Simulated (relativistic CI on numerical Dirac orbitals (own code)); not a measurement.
**La XXXIV (La³³⁺): levels and lines**

Aim: the low levels of La³³⁺, their labels and the strongest lines; further runs change one setting each.

Program: relativistic CI on numerical Dirac orbitals (own code) version 2. Level of theory: Dirac-Coulomb-Breit CI, KLI orbitals optimised for each configuration, model QED (radiative potential, 1s self-energy scaled to tabulated hydrogen-like ionisation energies). These are calculated values, not measurements, unless marked.

### 1 Starting point

```
ion                       : La³³⁺ (La XXXIV)
nuclear charge            : 57
electrons                 : 24
isotope                   : A = 139
first configuration typed : [Ar] 3d6
```

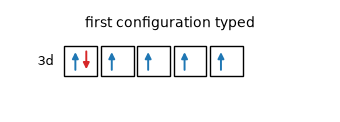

Outer shells as boxes.

### 2 The main run

Settings, as recorded:

```ini
atom La  Z=57  charge=33  electrons=24
nucleus A=139  rms_radius_fm=4.8550
hamiltonian dirac-coulomb  breit=on  qed=on  c_scale=1
orbitals kli  potential=per-configuration
slater_scale 1
correlation none
mixing on
configurations
  [Ar] 3d6
  [Ne] 3s2 3p5 3d7
  [Ne] 3s2 3p4 3d8
  [Ne] 3s 3p6 3d7
  [Ne] 3p6 3d8
  [Ne] 3s 3p5 3d8
  [Ar] 3d5 4s
  [Ar] 3d5 4p
  [Ar] 3d5 4d
  [Ne] 3s2 3p4 3d7 4s
  [Ne] 3s2 3p4 3d7 4p
  [Ne] 3s2 3p5 3d6 4s
  [Ar] 3d5 4f
  [Ne] 3s2 3p4 3d7 4d
  [Ne] 3s 3p5 3d7 4s
  [Ne] 3s2 3p5 3d6 4p
  [Ar] 3d4 4s2
  [Ne] 3s2 3p5 3d6 4d
  [Ne] 3s 3p6 3d6 4s
  [Ne] 3p6 3d7 4s
  [Ar] 3d5 5s
  [Ne] 3p6 3d7 4p
  [Ne] 3p6 3d7 4d
  [Ne] 3s 3p6 3d5 4s2
end
```

From the run's result record (rounded, not every field):

```text
status: converged
levels [i, E_cm, J2, conf, term, w_term, jj, w_jj, g, tau_s]:
  - [0, 0, 8, "3s2 3p6 3d6", "5D", 0.5406, "3d5/2^2", 0.841, 1.344, "-"]
  - [1, 40580.658, 4, "3s2 3p6 3d6", "3P", 0.4416, "3d5/2^2", 0.8584, 1.362, 153.9]
  - [2, 104657.73, 0, "3s2 3p6 3d6", "5D", 0.3914, "3d5/2^2", 0.6278, "-", 5.474]
  - [3, 114462.35, 6, "3s2 3p6 3d6", "5D", 0.7947, "3d3/2^3 3d5/2^3", 0.8799, 1.419, 2.271e-05]
  - [4, 138484.38, 2, "3s2 3p6 3d6", "5D", 0.6405, "3d3/2^3 3d5/2^3", 0.8891, 1.402, 2.561e-05]
  - [5, 146545.34, 8, "3s2 3p6 3d6", "5D", 0.3118, "3d3/2^3 3d5/2^3", 0.8209, 1.125, 1.767e-05]
  - [6, 189551.77, 10, "3s2 3p6 3d6", "3G", 0.5665, "3d3/2^3 3d5/2^3", 0.9931, 1.122, 8.672e-05]
  - [7, 190690.6, 12, "3s2 3p6 3d6", "3H", 0.75, "3d3/2^3 3d5/2^3", 0.9732, 1.119, 7.73]
  - [8, 218693.25, 4, "3s2 3p6 3d6", "3F", 0.5114, "3d3/2^3 3d5/2^3", 0.8202, 0.9194, 2.175e-05]
  - [9, 223810.6, 6, "3s2 3p6 3d6", "3F", 0.3538, "3d3/2^3 3d5/2^3", 0.9064, 1.034, 2.202e-05]
  - [10, 259794.71, 4, "3s2 3p6 3d6", "5D", 0.5092, "3d3/2^2 3d5/2^4", 0.7022, 1.317, 8.814e-06]
  - [11, 287102.08, 8, "3s2 3p6 3d6", "3G", 0.4389, "3d3/2^3 3d5/2^3", 0.7247, 1.014, 7.013e-05]
  - [12, 291974.07, 2, "3s2 3p6 3d6", "3D", 0.5746, "3d3/2^3 3d5/2^3", 0.8226, 0.9183, 2.231e-05]
  - [13, 295497.98, 0, "3s2 3p6 3d6", "3P", 0.4108, "3d3/2^2 3d5/2^4", 0.6501, "-", 6.594e-06]
  - [14, 297541.04, 4, "3s2 3p6 3d6", "3D", 0.4431, "3d3/2^3 3d5/2^3", 0.5286, 1.23, 1.94e-05]
  - [15, 305383.79, 0, "3s2 3p6 3d6", "3P", 0.5197, "3d3/2^3 3d5/2^3", 0.6119, "-", 3.141e-05]
  - [16, 319329.8, 8, "3s2 3p6 3d6", "3F", 0.4219, "3d3/2^2 3d5/2^4", 0.8944, 1.089, 8.036e-06]
  - [17, 321485.6, 6, "3s2 3p6 3d6", "3F", 0.4654, "3d3/2^3 3d5/2^3", 0.9013, 1.106, 2.621e-05]
  - [18, 341128.14, 10, "3s2 3p6 3d6", "3H", 0.5669, "3d3/2^2 3d5/2^4", 0.9933, 1.1, 1.59e-05]
  - [19, 347283.47, 6, "3s2 3p6 3d6", "1F", 0.3328, "3d3/2^2 3d5/2^4", 0.7108, 1.174, 9.524e-06]
  - [20, 367006.15, 12, "3s2 3p6 3d6", "1I", 0.7503, "3d3/2^2 3d5/2^4", 0.9734, 1.036, 2.195e-05]
  - [21, 371860.02, 6, "3s2 3p6 3d6", "3G", 0.5402, "3d3/2^2 3d5/2^4", 0.9177, 0.9212, 1.325e-05]
  - [22, 407628.55, 2, "3s2 3p6 3d6", "3P", 0.668, "3d3/2^2 3d5/2^4", 0.7795, 1.165, 1.233e-05]
  - [23, 416323.68, 4, "3s2 3p6 3d6", "1D", 0.3966, "3d3/2^2 3d5/2^4", 0.7917, 1.054, 1.093e-05]
  - [24, 417764.55, 8, "3s2 3p6 3d6", "1G", 0.6044, "3d3/2^2 3d5/2^4", 0.7581, 1.054, 1.475e-05]
  - [25, 466309.34, 2, "3s2 3p6 3d6", "3P", 0.721, "3d3/2 3d5/2^5", 0.8692, 1.494, 3.064e-06]
  - [26, 475998.45, 4, "3s2 3p6 3d6", "3F", 0.7939, "3d3/2^2 3d5/2^4", 0.9055, 0.7845, 7.663e-06]
  - [27, 487775.3, 8, "3s2 3p6 3d6", "3F", 0.6618, "3d3/2^2 3d5/2^4", 0.7484, 1.16, 8.453e-06]
  - [28, 560010.36, 8, "3s2 3p6 3d6", "1G", 0.6272, "3d3/2 3d5/2^5", 0.6588, 1.023, 4.943e-06]
  - [29, 581444, 4, "3s2 3p6 3d6", "3P", 0.5361, "3d3/2 3d5/2^5", 0.8394, 1.283, 5.06e-06]
  - [30, 590416.42, 6, "3s2 3p6 3d6", "3F", 0.4531, "3d3/2 3d5/2^5", 0.8948, 1.061, 5.516e-06]
  - [31, 616997.97, 4, "3s2 3p6 3d6", "1D", 0.9071, "3d3/2^2 3d5/2^4", 0.8778, 1.004, 8.899e-06]
  - [32, 623917.58, 0, "3s2 3p6 3d6", "3P", 0.5082, "3d5/2^6", 0.6851, "-", 3.694e-06]
  - [33, 768789.33, 0, "3s2 3p6 3d6", "1S", 0.798, "3d3/2^2 3d5/2^4", 0.656, "-", 2.743e-06]
  - [34, 1922694.7, 12, "3s2 3p5 3d7", "5G*", 0.824, "3p3/2^3 3d5/2^3", 0.8478, 1.297, 1.415e-10]
  - "... 365 more rows left out ..."
lines, the strongest and those to the lowest levels [upper, lower, type, S_au, A_per_s, branching]:
  - [3, 0, "M1", 6.607, 3.818e+04, 0.8669]
  - [3, 1, "M1", 3.77, 5859, 0.133]
  - [4, 1, "M1", 4.518, 3.812e+04, 0.9764]
  - [5, 0, "M1", 5.987, 5.647e+04, 0.9977]
  - [6, 0, "M1", 0.6444, 1.076e+04, 0.9332]
  - [8, 1, "M1", 1.373, 4.185e+04, 0.9105]
  - [9, 0, "M1", 0.7136, 3.083e+04, 0.6789]
  - [9, 1, "M1", 0.2486, 5894, 0.1298]
  - [12, 1, "M1", 0.05477, 7824, 0.1746]
  - [12, 2, "M1", 0.429, 2.535e+04, 0.5657]
  - [14, 1, "M1", 0.1566, 1.433e+04, 0.278]
  - [16, 0, "M1", 0.09754, 9519, 0.0765]
  - [17, 0, "M1", 0.1265, 1.62e+04, 0.4246]
  - [17, 1, "M1", 0.1463, 1.25e+04, 0.3275]
  - [132, 20, "E1", 0.4774, 2.007e+12, 0.807]
  - [228, 53, "E1", 0.4865, 1.552e+12, 0.7338]
  - [241, 64, "E1", 0.3441, 1.367e+12, 0.4995]
  - [285, 132, "E1", 0.4556, 2.054e+12, 0.5249]
n_levels_all: 9826
total_energy [Ha]: -7764.0542638
configurations [conf, odd, states, E_av_cm, breit_Ha, qed_Ha, corr_Ha]:
  - ["3s2 3p6 3d6", 0, 210, 333570, 6.584, 4.624, "-"]
  - ["3s2 3p5 3d7", 1, 720, 2.60609e+06, 6.531, 4.619, "-"]
  - ["3s2 3p4 3d8", 0, 675, 4.92546e+06, 6.48, 4.614, "-"]
  - ["3s 3p6 3d7", 0, 240, 4.32921e+06, 6.55, 4.565, "-"]
  - ["3p6 3d8", 0, 45, 8.38817e+06, 6.52, 4.507, "-"]
  - ["3s 3p5 3d8", 1, 540, 6.59176e+06, 6.499, 4.561, "-"]
  - ["3s2 3p6 3d5 4s", 0, 504, 7.34091e+06, 6.571, 4.646, "-"]
  - ["3s2 3p6 3d5 4p", 1, 1512, 7.97423e+06, 6.576, 4.628, "-"]
  - ["3s2 3p6 3d5 4d", 0, 2520, 8.81683e+06, 6.557, 4.626, "-"]
  - ["3s2 3p4 3d7 4s", 0, 3600, 1.18232e+07, 6.464, 4.637, "-"]
  - ["3s2 3p4 3d7 4p", 1, 10800, 1.24596e+07, 6.469, 4.618, "-"]
  - ["3s2 3p5 3d6 4s", 1, 2520, 9.55833e+06, 6.516, 4.642, "-"]
  - ["3s2 3p6 3d5 4f", 1, 3528, 9.57907e+06, 6.546, 4.627, "-"]
  - ["3s2 3p4 3d7 4d", 0, 18000, 1.32936e+07, 6.451, 4.617, "-"]
  - "... 10 more rows left out ..."
radial 3s2 3p6 3d6 [Ha, bohr]: {"<r^-3>(3d)": 241.56, "<r^1>(3d)": 0.24047, "<r^2>(3d)": 0.067297, "<r^4>(3d)": 0.0077335, "F2(3d,3d)": 1.9257, "F4(3d,3d)": 1.2409, "zeta(3d)": 0.28463}
radial 3s2 3p5 3d7 [Ha, bohr]: {"<r^-3>(3p)": 1511.4, "<r^1>(3p)": 0.2676, "<r^2>(3p)": 0.082778, "<r^4>(3p)": 0.010556, "zeta(3p)": 2.1935, "<r^-3>(3d)": 240.59, "<r^1>(3d)": 0.2409, "<r^2>(3d)": 0.067549, "<r^4>(3d)": 0.0077943, "F2(3d,3d)": 1.9217, "F4(3d,3d)": 1.2382, "F2(3p,3d)": 1.6897, "G1(3p,3d)": 1.8357, "G3(3p,3d)": 1.2149, "zeta(3d)": 0.28141}
ionisation_energy [eV]: 2162.06
```

Run time: 19 s. Hardware: 1 thread, shared host.

The lowest levels, by name:

```
                         level  energy (cm⁻¹)  LS purity (%)  jj purity (%)  radiative lifetime (s)
             3d6 [3d5/2^2] J=4            0.0             54             84                       -
             3d6 [3d5/2^2] J=2          40581             44             86                 1.5e+02
             3d6 [3d5/2^2] J=0         104658             39             63                     5.5
                       3d6 5D3         114462             79             88                 2.3e-05
     3d6 [3d3/2^3 3d5/2^3] J=1         138484             64             89                 2.6e-05
     3d6 [3d3/2^3 3d5/2^3] J=4         146545             31             82                 1.8e-05
     3d6 [3d3/2^3 3d5/2^3] J=5         189552             57             99                 8.7e-05
     3d6 [3d3/2^3 3d5/2^3] J=6         190691             75             97                     7.7
     3d6 [3d3/2^3 3d5/2^3] J=2         218693             51             82                 2.2e-05
3d6 [3d3/2^3 3d5/2^3] J=3 (ii)         223811             35             91                 2.2e-05
                       3d6 5D2         259795             51             70                 8.8e-06
3d6 [3d3/2^3 3d5/2^3] J=4 (ii)         287102             44             72                   7e-05
3d6 [3d3/2^3 3d5/2^3] J=1 (ii)         291974             57             82                 2.2e-05
     3d6 [3d3/2^2 3d5/2^4] J=0         295498             41             65                 6.6e-06
```

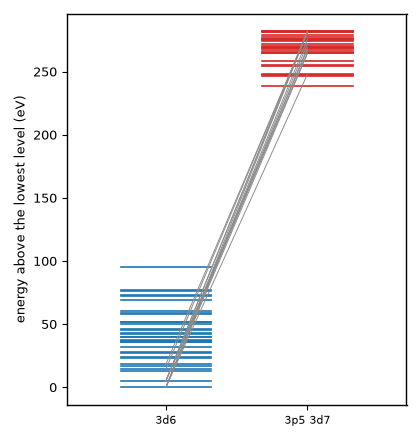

Levels by configuration, even parity blue and odd red; grey lines, where drawn, are strong E1 transitions.

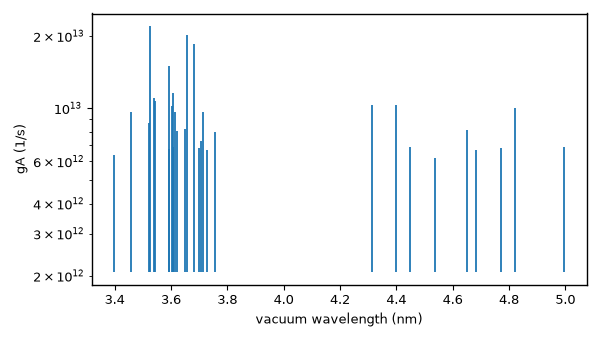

The strongest E1 lines among the lowest 400 of 9826 levels, at the computed wavelengths.

Strongest E1 lines among the lowest 400 of 9826 levels, by gA:

```
                                            upper                                              lower  wavelength (nm)   A (1/s)
3p5 3d7 [3p1/2 3p3/2^4 3d3/2^3 3d5/2^4] J=5° (ii)                          3d6 [3d3/2^2 3d5/2^4] J=6            3.525  2.01e+12
                                 3p4 3d8 3H6 (ii)                                       3p5 3d7 3I°7            3.656  1.55e+12
                                 3p4 3d8 3F4 (ix)  3p5 3d7 [3p1/2 3p3/2^4 3d3/2^3 3d5/2^4] J=5° (ii)            3.683  2.05e+12
         3p4 3d8 [3p1/2 3p3/2^3 3d5/2^4] J=5 (ii)                                  3p5 3d7 3H°6 (ii)            3.592  1.37e+12
                             3s 3p5 3d8 3G°5 (iv)                                     3s 3p6 3d7 3H6            3.606  1.06e+12
                           3p5 3d7 3G°5 + 3H° (v)                          3d6 [3d3/2^3 3d5/2^3] J=6            3.539     1e+12
 3p4 3d8 [3p1/2 3p3/2^3 3d3/2^3 3d5/2^5] J=5 (ii)             3p5 3d7 [3p3/2^3 3d3/2^2 3d5/2^5] J=6°            3.544  9.76e+11
                               3p4 3d8 3F4 (viii)                             3p5 3d7 3G°5 + 3H° (v)            4.314  1.14e+12
3p4 3d8 [3p1/2 3p3/2^3 3d3/2^3 3d5/2^5] J=5 (iii)       3p5 3d7 [3p1/2 3p3/2^4 3d3/2^3 3d5/2^4] J=6°            4.398  9.34e+11
3p5 3d7 [3p1/2 3p3/2^4 3d3/2^2 3d5/2^5] J=3° (ii)                                       3d6 1G4 (ii)            3.605  1.46e+12
```

### 3 Without configuration mixing

Settings: those of step 2 with these lines changed.

```diff
@@ -6,3 +6,3 @@
 correlation none
-mixing on
+mixing off
 configurations
```

Results of the run:

```text
status: converged
levels [i, E_cm, J2, conf, term, w_term, w_jj]:
  - [0, 0, 8, "3s2 3p6 3d6", "5D", 0.5544, 0.8348]
  - [1, 46210.022, 4, "3s2 3p6 3d6", "3P", 0.4265, 0.8519]
  - [2, 111515.86, 0, "3s2 3p6 3d6", "5D", 0.4293, 0.5998]
  - [3, 112746.83, 6, "3s2 3p6 3d6", "5D", 0.8042, 0.8757]
  - [4, 139796.66, 2, "3s2 3p6 3d6", "5D", 0.659, 0.8837]
  - [5, 144154.21, 8, "3s2 3p6 3d6", "5D", 0.3001, 0.8204]
  - [6, 183509.46, 12, "3s2 3p6 3d6", "3H", 0.7456, 0.9759]
  - [7, 185044.39, 10, "3s2 3p6 3d6", "3G", 0.5548, 0.9925]
  - [8, 223207.49, 4, "3s2 3p6 3d6", "3F", 0.5208, 0.8004]
  - [9, 225480.61, 6, "3s2 3p6 3d6", "3F", 0.3519, 0.9047]
  - [10, 261454.97, 4, "3s2 3p6 3d6", "5D", 0.4847, 0.6967]
  - [11, 287469.69, 8, "3s2 3p6 3d6", "3G", 0.4375, 0.6895]
  - "... 388 more rows left out ..."
n_levels_all: 9826
total_energy [Ha]: -7764.0009994
configurations [conf, odd, states, E_av_cm, breit_Ha, qed_Ha, corr_Ha]:
  - ["3s2 3p6 3d6", 0, 210, 321880, 6.584, 4.624, "-"]
  - ["3s2 3p5 3d7", 1, 720, 2.5944e+06, 6.531, 4.619, "-"]
  - ["3s2 3p4 3d8", 0, 675, 4.91377e+06, 6.48, 4.614, "-"]
  - ["3s 3p6 3d7", 0, 240, 4.31752e+06, 6.55, 4.565, "-"]
  - ["3p6 3d8", 0, 45, 8.37648e+06, 6.52, 4.507, "-"]
  - ["3s 3p5 3d8", 1, 540, 6.58007e+06, 6.499, 4.561, "-"]
  - ["3s2 3p6 3d5 4s", 0, 504, 7.32922e+06, 6.571, 4.646, "-"]
  - ["3s2 3p6 3d5 4p", 1, 1512, 7.96254e+06, 6.576, 4.628, "-"]
  - ["3s2 3p6 3d5 4d", 0, 2520, 8.80514e+06, 6.557, 4.626, "-"]
  - ["3s2 3p4 3d7 4s", 0, 3600, 1.18115e+07, 6.464, 4.637, "-"]
  - ["3s2 3p4 3d7 4p", 1, 10800, 1.24479e+07, 6.469, 4.618, "-"]
  - ["3s2 3p5 3d6 4s", 1, 2520, 9.54664e+06, 6.516, 4.642, "-"]
  - ["3s2 3p6 3d5 4f", 1, 3528, 9.56738e+06, 6.546, 4.627, "-"]
  - ["3s2 3p4 3d7 4d", 0, 18000, 1.32819e+07, 6.451, 4.617, "-"]
  - "... 10 more rows left out ..."
```

Wall time 18 s (1 thread, shared host).

Shifts of the excitation energies against the main run, counted from its lowest level (cm⁻¹):

```
                         level  main run    shift
             3d6 [3d5/2^2] J=2     40581  +5629.4
             3d6 [3d5/2^2] J=0    104658  +6858.1
                       3d6 5D3    114462  -1715.5
     3d6 [3d3/2^3 3d5/2^3] J=1    138484  +1312.3
     3d6 [3d3/2^3 3d5/2^3] J=4    146545  -2391.1
     3d6 [3d3/2^3 3d5/2^3] J=5    189552  -4507.4
     3d6 [3d3/2^3 3d5/2^3] J=6    190691  -7181.1
     3d6 [3d3/2^3 3d5/2^3] J=2    218693  +4514.2
3d6 [3d3/2^3 3d5/2^3] J=3 (ii)    223811  +1670.0
                       3d6 5D2    259795  +1660.3
3d6 [3d3/2^3 3d5/2^3] J=4 (ii)    287102   +367.6
3d6 [3d3/2^3 3d5/2^3] J=1 (ii)    291974  +4586.8
```

### 4 Without QED terms

Settings: those of step 3 with these lines changed.

```diff
@@ -2,3 +2,3 @@
 nucleus A=139  rms_radius_fm=4.8550
-hamiltonian dirac-coulomb  breit=on  qed=on  c_scale=1
+hamiltonian dirac-coulomb  breit=on  qed=off  c_scale=1
 orbitals kli  potential=per-configuration
@@ -6,3 +6,3 @@
 correlation none
-mixing off
+mixing on
 configurations
```

Results of the run:

```text
status: converged
levels [i, E_cm, J2, conf, term, w_term, w_jj]:
  - [0, 0, 8, "3s2 3p6 3d6", "5D", 0.5418, 0.8402]
  - [1, 40593.349, 4, "3s2 3p6 3d6", "3P", 0.4416, 0.8578]
  - [2, 104523.85, 0, "3s2 3p6 3d6", "5D", 0.3927, 0.6264]
  - [3, 114040.49, 6, "3s2 3p6 3d6", "5D", 0.7953, 0.8794]
  - [4, 138059.48, 2, "3s2 3p6 3d6", "5D", 0.6412, 0.8887]
  - [5, 146221.82, 8, "3s2 3p6 3d6", "5D", 0.311, 0.82]
  - [6, 189182.48, 10, "3s2 3p6 3d6", "3G", 0.5662, 0.9931]
  - [7, 190310.07, 12, "3s2 3p6 3d6", "3H", 0.7503, 0.9731]
  - [8, 218316.72, 4, "3s2 3p6 3d6", "3F", 0.5114, 0.8189]
  - [9, 223409.52, 6, "3s2 3p6 3d6", "3F", 0.3545, 0.906]
  - [10, 259102.11, 4, "3s2 3p6 3d6", "5D", 0.5095, 0.7041]
  - [11, 286612.17, 8, "3s2 3p6 3d6", "3G", 0.4388, 0.7229]
  - [12, 291520.17, 2, "3s2 3p6 3d6", "3D", 0.5758, 0.8218]
  - [13, 294951.07, 0, "3s2 3p6 3d6", "3P", 0.3916, 0.6646]
  - [14, 296985.08, 4, "3s2 3p6 3d6", "3D", 0.4452, 0.5302]
  - [15, 304901.68, 0, "3s2 3p6 3d6", "3P", 0.5399, 0.6214]
  - "... 384 more rows left out ..."
n_levels_all: 9826
total_energy [Ha]: -7768.6755354
configurations [conf, odd, states, E_av_cm, breit_Ha, qed_Ha, corr_Ha]:
  - ["3s2 3p6 3d6", 0, 210, 332936, 6.584, 4.624, "-"]
  - ["3s2 3p5 3d7", 1, 720, 2.60652e+06, 6.531, 4.619, "-"]
  - ["3s2 3p4 3d8", 0, 675, 4.92695e+06, 6.48, 4.614, "-"]
  - ["3s 3p6 3d7", 0, 240, 4.34145e+06, 6.55, 4.565, "-"]
  - ["3p6 3d8", 0, 45, 8.41322e+06, 6.52, 4.507, "-"]
  - ["3s 3p5 3d8", 1, 540, 6.60504e+06, 6.499, 4.561, "-"]
  - ["3s2 3p6 3d5 4s", 0, 504, 7.33538e+06, 6.571, 4.646, "-"]
  - ["3s2 3p6 3d5 4p", 1, 1512, 7.97273e+06, 6.576, 4.628, "-"]
  - ["3s2 3p6 3d5 4d", 0, 2520, 8.81569e+06, 6.557, 4.626, "-"]
  - ["3s2 3p4 3d7 4s", 0, 3600, 1.18199e+07, 6.464, 4.637, "-"]
  - ["3s2 3p4 3d7 4p", 1, 10800, 1.24603e+07, 6.469, 4.618, "-"]
  - ["3s2 3p5 3d6 4s", 1, 2520, 9.55389e+06, 6.516, 4.642, "-"]
  - ["3s2 3p6 3d5 4f", 1, 3528, 9.57788e+06, 6.546, 4.627, "-"]
  - ["3s2 3p4 3d7 4d", 0, 18000, 1.32946e+07, 6.451, 4.617, "-"]
  - "... 10 more rows left out ..."
ionisation_energy [eV]: 2161.98
```

Run time: 17 s. Hardware: 1 thread, shared host.

Shifts of the excitation energies against the main run, counted from its lowest level (cm⁻¹):

```
                         level  main run   shift
             3d6 [3d5/2^2] J=2     40581   +12.7
             3d6 [3d5/2^2] J=0    104658  -133.9
                       3d6 5D3    114462  -421.9
     3d6 [3d3/2^3 3d5/2^3] J=1    138484  -424.9
     3d6 [3d3/2^3 3d5/2^3] J=4    146545  -323.5
     3d6 [3d3/2^3 3d5/2^3] J=5    189552  -369.3
     3d6 [3d3/2^3 3d5/2^3] J=6    190691  -380.5
     3d6 [3d3/2^3 3d5/2^3] J=2    218693  -376.5
3d6 [3d3/2^3 3d5/2^3] J=3 (ii)    223811  -401.1
                       3d6 5D2    259795  -692.6
3d6 [3d3/2^3 3d5/2^3] J=4 (ii)    287102  -489.9
3d6 [3d3/2^3 3d5/2^3] J=1 (ii)    291974  -453.9
```

### 5 What each setting moved

| run | time | mean size of shift, levels followed (cm⁻¹) | lowest level | ionisation energy (eV) |
| --- | --- | --- | --- | --- |
| main run | 19 s | 0 | 3d6 [3d5/2^2] J=4 | 2162.1 |
| without configuration mixing | 18 s | 3533 | 3d6 [3d5/2^2] J=4 | - |
| without QED terms | 17 s | 373 | 3d6 [3d5/2^2] J=4 | 2162.0 |

The tabulated theoretical ionisation energy (NIST) is 2162 eV.

### 6 Results

```
                                                                         quantity                          value
                                                                     lowest level              3d6 [3d5/2^2] J=4
                                                                 first excitation  3d6 [3d5/2^2] J=2, 40581 cm⁻¹
                                                 lowest level of the other parity        3p5 3d7 5G°6, 238.38 eV
                                                              levels in the model                           9826
fastest E1 line (by rate) to the lowest level among the lowest 400 of 9826 levels    4.498 nm, from 3p5 3d7 5P°3
                                                                ionisation energy                      2162.1 eV
                                  ionisation energy, tabulated theoretical (NIST)                        2162 eV
```

**Reading.** The lowest level is 3d6 [3d5/2^2] J=4, 54 % pure in LS and 84 % in jj coupling; over the low levels the means are 51 and 80 %, so jj coupling describes them better. The ionisation energy agrees with the tabulated theoretical value within its uncertainty of 5 eV. Of the changes tried, the run «without configuration mixing» moves the low levels most, by 3533 cm⁻¹ on average. Lifetimes count radiative decay inside the model alone.
